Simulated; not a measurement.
# Single-point calculation, with input and output: C2H9NOSi

- system: C2H9NOSi
- method: RKS PBEsol-d3bj/STO-3G

Some settings of this run were made unusual or wrong on purpose. The geometry comes from this level: PBE0-D4/def2-TZVP.

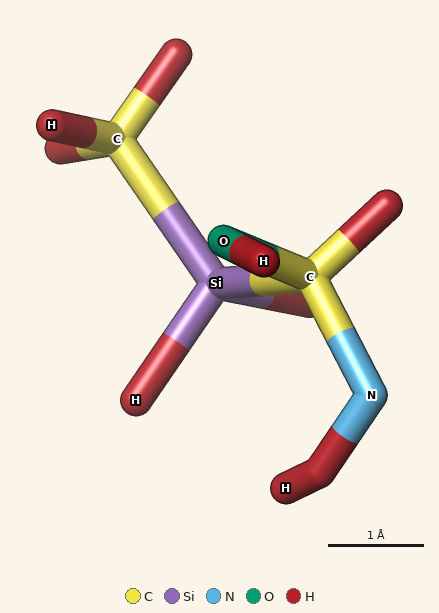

*The structure (stick view, seen at a tilt).*

The input
```yaml
crystal:
  periodic: [false, false, false]
  atoms:
    - {symbol: C, position_ang: [-0.522685, 2.054151, 0.611449]}
    - {symbol: Si, position_ang: [0.248042, 0.368360, 0.826185]}
    - {symbol: C, position_ang: [-0.208047, -0.851998, -0.563559]}
    - {symbol: N, position_ang: [0.545370, -2.089907, -0.545236]}
    - {symbol: O, position_ang: [0.020038, -0.171589, -1.783126]}
    - {symbol: H, position_ang: [-1.612959, 1.990019, 0.640666]}
    - {symbol: H, position_ang: [-0.201536, 2.740355, 1.398405]}
    - {symbol: H, position_ang: [-0.232787, 2.471768, -0.354865]}
    - {symbol: H, position_ang: [-0.178289, -0.255207, 2.113690]}
    - {symbol: H, position_ang: [1.737938, 0.452232, 0.835341]}
    - {symbol: H, position_ang: [-1.268772, -1.136345, -0.478910]}
    - {symbol: H, position_ang: [1.803092, -1.658130, 0.057409]}
    - {symbol: H, position_ang: [1.503092, -1.958130, -0.242591]}
    - {symbol: H, position_ang: [0.045068, -0.851220, -2.467606]}
basis:
  gaussian: {orbitals: STO-3G, final_grid: {core_spheres: 8, valence_spheres: 7, degree: 23}}
hamiltonian: {xc: {name: PBEsol}, dispersion: d3bj, pseudopotentials: {relativity: scalar}}
scf: {lower_state_search: full}
```

Hardware: 4 threads of Arm Neoverse V2, 23 GiB of memory available, shared host.

Launched with:
```bash
dft run in.yaml --threads 4 --pin off --events-out ev --progress --plain --max-ram 10444MiB
```

Output
```
Functional definition: PBEsol
  name "PBEsol"
  cite "Perdew et al., Phys. Rev. Lett. 100, 136406 (2008) doi:10.1103/PhysRevLett.100.136406"
  cite "Perdew, Burke & Ernzerhof, Phys. Rev. Lett. 77, 3865 (1996) doi:10.1103/PhysRevLett.77.3865"
  parent pbesol
  exchange = pbesol_x
  correlation = pbesol_c
507 factors; integrals over basis functions are off by at most 4.2e-5 eV
mean field evaluation 1: about -13423.5340 eV, gradient 2.8e1 eV
mean field evaluation 2: about -13423.4277 eV, gradient 2.8e1 eV
mean field evaluation 4: about -13425.9550 eV, gradient 6.2e0 eV
mean field evaluation 8: about -13426.1173 eV, gradient 8.8e-2 eV
mean field evaluation 16: about -13426.1161 eV, gradient 8.1e-5 eV
mean field -13426.11611027 eV, -493.4006665041 hartree, gradient 8.1e-5 eV, S^2 0.000000; 3 other end points of the search recorded, 0 dependent functions left out
reference -13426.11612888 eV, -493.4006671880 hartree; 25, 25 occupied and 13, 13 virtual orbitals, 507 factors
Total energy: -13426.23117550 eV, -493.4048950733 hartree
Relativity: scalar
```

Outcome

```tsv
quantity	value
outcome	converged
total energy	−13426.2312 eV
mean-field energy	−13426.1161 eV
dispersion energy	−0.1150 eV
SCF solution under orbital rotations	stable
peak memory	0.53 GiB
```

A setting was made wrong on purpose: two atoms are placed far too close. The run converged all the same; its numbers are those of the faulty input and shouldn't be used.

The run behind this (14 atoms in its input) took 0.5 s of wall time on 4 threads of Arm Neoverse V2. The machine was shared with other jobs. The program was a development build.
